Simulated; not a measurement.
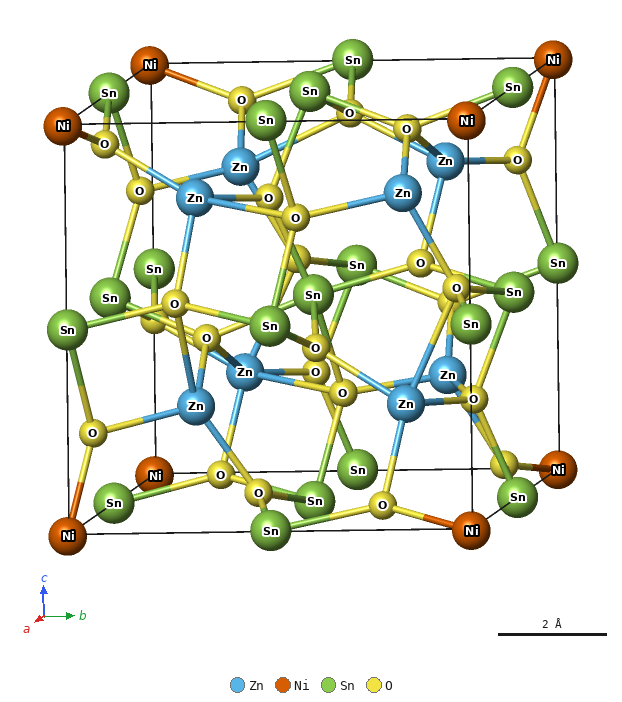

*The starting structure (ball-and-stick view of the cell of the calculation, seen slightly off an axis). An atom can appear more than once, as a periodic image.*

**Geometry relaxation of Zn8NiSn7O24 (part 1 of 3)**

The run: geometry relaxation of Zn8NiSn7O24 (defect cell, 40 atoms in the cell). Method and program: DFT PBE, scalar-relativistic, plane waves, PAW, spin-polarised.

The structure derives from a Materials Project entry. It belongs to a series of runs on one base structure; here: Ni on a Sn site (a), charge +0, atoms relaxed at the host's cell, started again with a moment of 2 μB.

Output
```
Engine: dft, x86_64-unknown-linux-gnu
Pseudopotentials: kind: paw
Pseudopotential: Zn, paw, valence charge 12, recommended cutoff 420 eV (normal), Zn.paw
Pseudopotential: Ni, paw, valence charge 18, recommended cutoff 420 eV (normal), Ni.paw
Pseudopotential: Sn, paw, valence charge 14, recommended cutoff 420 eV (normal), Sn.paw
Pseudopotential: O, paw, valence charge 6, recommended cutoff 420 eV (normal), O.paw
Functional definition: PBE
  parameter kappa = 0.804
  parameter beta = 0.06672455060314922
  exchange = pbe_x(kappa = kappa, mu = beta*pi^2/3)
  correlation = pbe_c(beta = beta)
Crystal: 40 atoms, lattice volume = 468.290 Å³
Basis set: ecut = 420 eV, 9093 PW (Γ), exchange–correlation on 108×108×108 points (8 copies of the dense FFT grid, shifted against one another)
Bands: 219, of which v1, the nominal top of the filled ones, is band 178 counted from 1 (177 counted from 0)
Symmetry: 1 space group operations
Space group: P1 (ITA 1), of the structure as read, at distance tolerance 7.8e-5 Å
Magnetic group: BNS 1.1 (UNI 1), of the structure as read, at distance tolerance 7.8e-5 Å
k-points: 4 of 8 (time reversal used)
Non-local potential: Zn, projectors of the file, l = 0: 2, l = 1: 2, l = 2: 3, l = 3: 1
Non-local potential: Ni, projectors of the file, l = 0: 3, l = 1: 2, l = 2: 3, l = 3: 1
Non-local potential: Sn, projectors of the file, l = 0: 2, l = 1: 2, l = 2: 2, l = 3: 2
Non-local potential: O, projectors of the file, l = 0: 2, l = 1: 2, l = 2: 1
PAW form: soft (Blöchl's): semilocal exchange-correlation on the pseudo side does not see the compensation charge
PAW one-centre angular grid: Zn, 590 points (default); XC on 64 Gauss nodes
PAW one-centre angular grid: Ni, 590 points (default); XC on 64 Gauss nodes
PAW one-centre angular grid: Sn, 590 points (default); XC on 64 Gauss nodes
PAW one-centre angular grid: O, 110 points (default); XC on 64 Gauss nodes
Initial density: superposition of atomic densities (chi_scale 0.1, normalization cell, long waves kept (reshape's long-wave potential 0.10 eV rms))
Starting moments: Σ|m| = 2 μB on 1 of 40 sites
Initial wavefunctions: pseudopotential atomic-orbital guess
Functional: x = pbe(κ = 0.804, μ = 0.2195149727645171), c = pbe(β = 0.06672455060314922)
SCF iter   1: F=—  HF=-88181.764700 eV  |F-HF|=—  |Δ(HF+E_count)|=         —  Δρ=6.53e-2 (↑4.65e-2 ↓6.53e-2)  dr2=3.08e1  dr2_m=2.44e0  M=0.000 μB ∫|m|=1.627 μB  β_m=0.30  ethr=3.10e-3  ⟨swp⟩=6.0  Hψ=6480  notcnv=0  defer=30
Mixer restart at iter 1: flushing history
preconditioner: auto → Resta (q_TF=auto, 2.606 Å⁻¹)  ε∞=4.7  [insulator: Δε(μ)=0.074 eV  Ē_g=16.602 eV  σ=0.010 eV  W_gap=1.00  n_scr=152 (ndim 8)  ℏωp=32.0 eV  f_vac=0.000  D(μ)=0.00/eV (n_scr^D=0)  ε∞_Penn≈4.7]
spin=Collinear: Resta preconditioning applied to the charge; magnetization (m = ρ↑ − ρ↓) channel mixes plain (no charge-response kernel on spin).
SCF iter   2: F=—  HF=-88177.943180 eV  |F-HF|=—  |Δ(HF+E_count)|=    3.82e0  Δρ=3.50e-2 (↑3.50e-2 ↓3.49e-2)  dr2=9.05e0  dr2_m=1.60e0  M=0.066 μB ∫|m|=1.398 μB  β_m=0.44  ethr=3.10e-3  ⟨swp⟩=3.0  Hψ=3504  notcnv=0  defer=280
SCF iter   3: F=—  HF=-88176.517646 eV  |F-HF|=—  |Δ(HF+E_count)|=    1.43e0  Δρ=2.75e-2 (↑1.25e-2 ↓2.75e-2)  dr2=4.44e0  dr2_m=5.61e-1  M=0.000 μB ∫|m|=1.139 μB  β_m=0.45  ethr=2.54e-3  ⟨swp⟩=2.5  Hψ=3488  notcnv=0  defer=280
SCF iter   4: F=—  HF=-88176.249457 eV  |F-HF|=—  |Δ(HF+E_count)|=   2.68e-1  Δρ=1.36e-2 (↑1.36e-2 ↓4.62e-3)  dr2=4.71e-1  dr2_m=2.60e-1  M=0.000 μB ∫|m|=0.774 μB  β_m=0.49  ethr=1.25e-3  ⟨swp⟩=3.0  Hψ=3513  notcnv=0  defer=277
SCF iter   5: F=—  HF=-88176.350329 eV  |F-HF|=—  |Δ(HF+E_count)|=   1.01e-1  Δρ=6.14e-3 (↑6.14e-3 ↓4.37e-3)  dr2=6.93e-2  dr2_m=9.01e-2  M=0.000 μB ∫|m|=0.559 μB  β_m=0.74  ethr=1.32e-4  ⟨swp⟩=3.0  Hψ=3243  notcnv=0  defer=277
SCF iter   6: F=—  HF=-88176.447074 eV  |F-HF|=—  |Δ(HF+E_count)|=         —  Δρ=3.54e-3 (↑3.54e-3 ↓3.28e-3)  dr2=6.18e-2  dr2_m=3.26e-2  M=0.000 μB ∫|m|=0.171 μB  β_m=0.74  ethr=1.95e-5  ⟨swp⟩=3.1  Hψ=3534  notcnv=0  defer=274
Mixer restart at iter 6: flushing history
SCF iter   7: F=—  HF=-88176.449816 eV  |F-HF|=—  |Δ(HF+E_count)|=   2.74e-3  Δρ=3.07e-3 (↑2.12e-3 ↓3.07e-3)  dr2=7.73e-2  dr2_m=9.20e-3  M=0.000 μB ∫|m|=0.101 μB  β_m=0.68  ethr=1.74e-5  ⟨swp⟩=3.0  Hψ=3275  notcnv=0  defer=274
SCF iter   8: F=—  HF=-88176.437823 eV  |F-HF|=—  |Δ(HF+E_count)|=   1.20e-2  Δρ=2.16e-3 (↑2.16e-3 ↓1.01e-3)  dr2=2.48e-2  dr2_m=5.53e-3  M=0.000 μB ∫|m|=0.074 μB  β_m=0.68  ethr=1.74e-5  ⟨swp⟩=3.0  Hψ=3246  notcnv=0  defer=274
SCF iter   9: F=—  HF=-88176.437421 eV  |F-HF|=—  |Δ(HF+E_count)|=   4.02e-4  Δρ=1.63e-3 (↑7.58e-4 ↓1.63e-3)  dr2=1.68e-2  dr2_m=1.46e-3  M=0.000 μB ∫|m|=0.041 μB  β_m=0.54  ethr=6.98e-6  ⟨swp⟩=3.0  Hψ=3312  notcnv=0  defer=274
SCF iter  10: F=—  HF=-88176.434351 eV  |F-HF|=—  |Δ(HF+E_count)|=   3.07e-3  Δρ=4.07e-4 (↑4.07e-4 ↓2.90e-4)  dr2=1.24e-3  dr2_m=1.44e-4  M=0.000 μB ∫|m|=0.014 μB  β_m=0.44  ethr=4.72e-6  ⟨swp⟩=2.5  Hψ=3238  notcnv=0  defer=274
SCF iter  11: F=—  HF=-88176.434129 eV  |F-HF|=—  |Δ(HF+E_count)|=   2.22e-4  Δρ=9.77e-5 (↑9.77e-5 ↓6.84e-5)  dr2=3.69e-5  dr2_m=1.41e-5  M=0.000 μB ∫|m|=0.006 μB  β_m=0.54  ethr=3.49e-7  ⟨swp⟩=2.0  Hψ=2823  notcnv=0  defer=274
SCF iter  12: F=—  HF=-88176.434135 eV  |F-HF|=—  |Δ(HF+E_count)|=   5.82e-6  Δρ=4.90e-5 (↑4.90e-5 ↓4.17e-5)  dr2=1.88e-5  dr2_m=2.28e-6  M=0.000 μB ∫|m|=0.003 μB  β_m=0.62  ethr=1.04e-8  ⟨swp⟩=2.0  Hψ=2956  notcnv=0  defer=274
SCF iter  13: F=—  HF=-88176.434142 eV  |F-HF|=—  |Δ(HF+E_count)|=   7.33e-6  Δρ=2.31e-5 (↑2.31e-5 ↓2.03e-5)  dr2=5.17e-6  dr2_m=3.09e-7  M=0.000 μB ∫|m|=0.001 μB  β_m=0.81  ethr=5.29e-9  ⟨swp⟩=2.0  Hψ=2892  notcnv=0  defer=274
SCF iter  14: F=-88176.434140 eV  HF=-88176.434142 eV  |F-HF|=2.25e-6  |Δ(HF+E_count)|=   2.47e-7  Δρ=1.40e-5 (↑1.17e-5 ↓1.40e-5)  dr2=2.48e-6  dr2_m=3.59e-8  M=0.000 μB ∫|m|=0.000 μB  ethr=1.45e-9  ⟨swp⟩=14.6  Hψ=15775  notcnv=0
WARN: the starting moments were not kept: the SCF closed with an absolute magnetisation of 4.0e-4 μB, where they sum to 2 μB in size (1 site). That is at most 0.1 of that sum. Measured as dr2_m measures the in/out step, that magnetisation stands 4.0e-8 eV from none, at or under the dr2_threshold of 1.6e-5 eV: it is no larger than a step whose dr2_m would equal this threshold. The system may hold no moment; this SCF shows only that its start led to no more than that. To try another start: raise the starting moments (crystal.atoms[].spin, magnetization.per_species, magnetization.initial_magnetization, or on a non-collinear deck that types none of these the spinor_matrix: blocks that start its atoms; where the total moment is fixed, keep their sum and leave initial_magnetization as it is; typed ones take the place of any that the run laid by itself, positive ones on a crystal's lanthanoids without a Hubbard term where scf.initial_density.shell_occupations: [] is typed) or, if the notice of its spin-set hold's release reads "site moments contracting" or "site moments show no strong build", lengthen the hold (scf.mixing.spin_hold: { on: { confirm: 4 } }). Each may lead to a state that holds a moment. A second SCF, from the converged charge density, with the starting moments and any scf.initial_density.shell_occupations laid on it anew, would have followed, and was not run: the deck does not ask for one (magnetization.retry_lost_moments is false, the default). To let it run, set magnetization.retry_lost_moments: true and run the deck again, where that key's refused combinations let it; where memory then withholds it, that run's warning says so.
SCF 1 converged in 14 iterations: F = -88176.434140 eV  dr2 = 2.48e-6
  greatest PAW one-centre occupation: 1.000 electrons in one spin orbital (limit 2), on the Ni atom at site 8 (counted from 0), in its partial waves of l = 0
relax step   1: F+E_penalty+E_count = -88176.43414009 eV  Δ(F+E_penalty+E_count) = +0.000e0 eV  max|allowed force component| = 1.876e-2 eV/Å  Δτ_max = 0.0000 Å  (14 SCF iters, dr2 threshold 1.56e-5 eV, accepted)
Initial density: handed on by an earlier stage of this run
Starting moments: Σ|m| = 2 μB on 1 of 40 sites; this step starts from the density that it was given
Initial wavefunctions: those handed on with the density
iter 1 solved again at ethr=3.86e-11 eV; its pass at ethr=3.10e-3 eV (dr2=1.37e-7 eV) is discarded
SCF iter   1: F=—  HF=-88176.434142 eV  |F-HF|=—  |Δ(HF+E_count)|=         —  Δρ=5.21e-6 (↑3.76e-6 ↓5.21e-6)  dr2=1.37e-7  dr2_m=4.34e-8  M=0.000 μB ∫|m|=0.000 μB  β_m=0.65  ethr=3.86e-11  ⟨swp⟩=1.0  Hψ=4096  notcnv=0
preconditioner: auto → Resta (q_TF=auto, 2.606 Å⁻¹)  ε∞=5.1  [insulator: Δε(μ)=1.064 eV  Ē_g=15.817 eV  σ=0.010 eV  W_gap=1.00  n_scr=152 (ndim 8)  ℏωp=32.0 eV  f_vac=0.018  D(μ)=0.00/eV (n_scr^D=0)  ε∞_Penn≈5.1]
spin=Collinear: Resta preconditioning applied to the charge; magnetization (m = ρ↑ − ρ↓) channel mixes plain (no charge-response kernel on spin).
SCF iter   2: F=—  HF=-88176.434142 eV  |F-HF|=—  |Δ(HF+E_count)|=   6.42e-8  Δρ=2.85e-6 (↑2.85e-6 ↓2.23e-6)  dr2=3.22e-8  dr2_m=1.83e-8  M=0.000 μB ∫|m|=0.000 μB  β_m=0.48  ethr=3.84e-11  ⟨swp⟩=2.0  Hψ=3176  notcnv=0
SCF iter   3: F=—  HF=-88176.434142 eV  |F-HF|=—  |Δ(HF+E_count)|=   5.98e-9  Δρ=2.41e-6 (↑1.39e-6 ↓2.41e-6)  dr2=2.23e-8  dr2_m=1.13e-8  M=0.000 μB ∫|m|=0.000 μB  β_m=0.63  ethr=9.04e-12  ⟨swp⟩=2.0  Hψ=3176  notcnv=0
SCF iter   4: F=-88176.434142 eV  HF=-88176.434142 eV  |F-HF|=7.49e-9  |Δ(HF+E_count)|=   2.20e-8  Δρ=1.03e-6 (↑1.03e-6 ↓7.04e-7)  dr2=7.92e-9  dr2_m=3.13e-10  M=0.000 μB ∫|m|=0.000 μB  ethr=6.28e-12  ⟨swp⟩=5.6  Hψ=10448  notcnv=0
the starting moments were not kept: the SCF closed with an absolute magnetisation of 3.7e-5 μB, where they sum to 2 μB in size (1 site). That is at most 0.1 of that sum. Measured as dr2_m measures the in/out step, that magnetisation stands 4.5e-10 eV from none, at or under the dr2_threshold of 1.0e-7 eV: it is no larger than a step whose dr2_m would equal this threshold.
SCF 2 converged in 4 iterations: F = -88176.434142 eV  dr2 = 7.92e-9
relax step   2: F+E_penalty+E_count = -88176.43414219 eV  Δ(F+E_penalty+E_count) = -2.094e-6 eV  max|allowed force component| = 1.876e-2 eV/Å  Δτ_max = 0.0000 Å  (4 SCF iters, accepted)
```

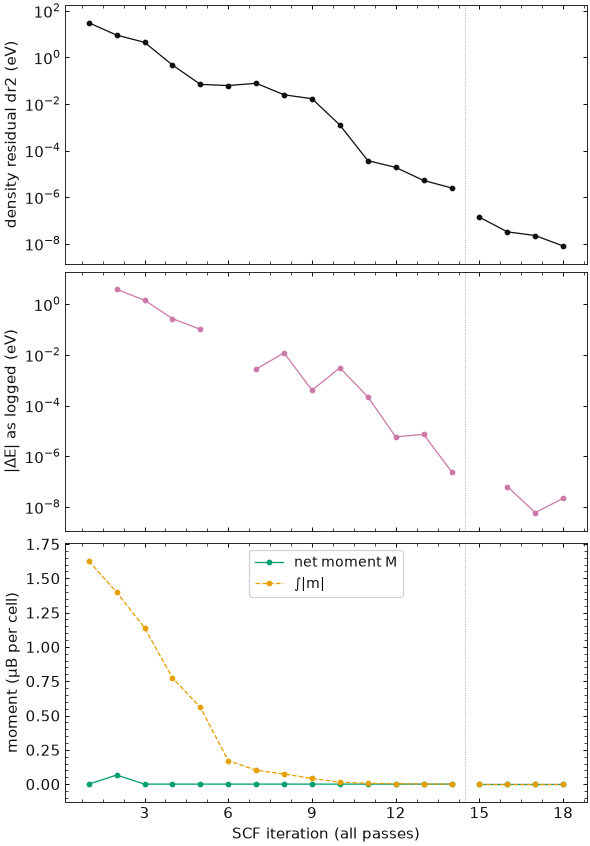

*Convergence of the self-consistent field: density residual dr2, size of the energy change and magnetic moment against the SCF iteration. The dotted lines part the SCF passes of the relaxation: geometry steps, rejected trials and re-solves on a re-selected basis.*

The passes take 14 and 4 iterations. The net moment stays at 0.0 μB per cell, and ∫|m| falls to zero.

```
SCF converged after 4 iterations
Magnetization: 0.0000 μB (178.0000 up, 178.0000 down)
Absolute magnetization: 0.0000 μB (∫|ρ↑−ρ↓|, with the PAW one-centre terms)
Spin contamination: 0.0000 ħ² per cell (⟨S²⟩ above its minimum at these occupations)
Per-site moments (μB) at R_I (Å): [(-1.466393266679042e-8, 0.83322360779665), (-6.470305055945288e-8, 0.8303207016151835), (-6.430532262581146e-8, 0.8303193728292496), (-6.44244377687807e-8, 0.8303291796833714), (-9.744181555413346e-8, 0.8538626482690028), (-1.0642182687772622e-7, 0.8256336822888221), (-1.0651553945842238e-7, 0.8256307429147834), (-1.0664168251046064e-7, 0.8256156103366122), (9.539081139451879e-6, 0.8155977715267886), (4.513810528094619e-9, 0.8540442211020518), (4.543980960692054e-9, 0.8540931614797128), (4.503612017143772e-9, 0.8541249950927864), (2.6204985253203676e-9, 0.8581076431655534), (3.672467186451371e-8, 0.8485477162806861), (3.658079593083844e-8, 0.848633678291403), (3.6663783524261616e-8, 0.8486248649616017), (-5.740022862797681e-8, 0.8381215800131679), (-7.13497998977956e-8, 0.8428245792591559), (1.2016981286968083e-6, 0.817361381764804), (1.288398071025928e-7, 0.8332614519817756), (-5.7263567168981505e-8, 0.8381193333998259), (1.2125072056341088e-6, 0.8174571163993614), (1.2904392354900063e-7, 0.83322360779665), (-7.2196682084779e-8, 0.8428937182127676), (-5.765484568833502e-8, 0.8381278969432734), (1.2858471827759606e-7, 0.8332828747553782), (-7.303562819545016e-8, 0.8428372389072886), (1.2016292592351463e-6, 0.8173463817709229), (-1.4580611721929273e-7, 0.8338792999952979), (1.9024386010744156e-7, 0.8256307429147834), (-4.224246682695969e-6, 0.8157531781868956), (-3.873654810655241e-7, 0.8539898009577945), (-1.453508863611319e-7, 0.833931385626262), (-3.89985490002787e-7, 0.8539592362746814), (1.8923674383580564e-7, 0.8256156103366122), (-4.225139751536312e-6, 0.8156555604000011), (-1.4533271595044643e-7, 0.8338633850902815), (-4.243727483633327e-6, 0.8155977715267886), (-3.872867321973305e-7, 0.8538626482690028), (1.8943783844226637e-7, 0.8256336822888221)]
Free energy (F): -88176.434142 eV
Harris-Foulkes:  -88176.434142 eV  (|F-HF|=7.49e-9)
Internal energy: -88176.434142 eV  (E = F + TS)
E sigma→0 (E₀):  -88176.434142 eV
Fermi energy:    8.882174 eV
--- Per-component energies (eV) ---
  E_band       = -546.300358
  E_kinetic    = 6821.751733
  E_local      = -30502.200909  (includes V_loc(G=0)·N_el)
  E_nonlocal   = 6539.017195
  E_hartree    = 13613.379460
  E_xc         = -5590.726494
  E_vxc        = -3412.409287  (∫ρ·V_xc dr)
  E_paw        = -49110.826927  (= ΣΔE_a)
  E_vpaw       = -7219.274592  (= ΣTr[D̂ρ^β])
  E_aug_tail   = 0.055765  (compensation charges beyond the density's cutoff)
  E_ewald      = -29946.883965
  E_smearing   = -0.000000  (= −TS)
  E_closure    = 0.000000  (closes the sum)
  Σ components = -88176.434142   (vs F -88176.434142, Δ=0.00e0)
```

Cost: the PBE relaxation behind this (40 atoms in its input) took 2.2 min of wall time on 4 threads of Intel Xeon Platinum 8175M (Skylake/Cascade Lake), with a peak memory of 2.5 GiB. Command: `dft run input.yaml --threads 4 --pin off --max-ram 10240MiB --backend cpu --events-out ev --progress --plain --runs-dir out`. The machine was shared, so the time is rough. The program was a development build.
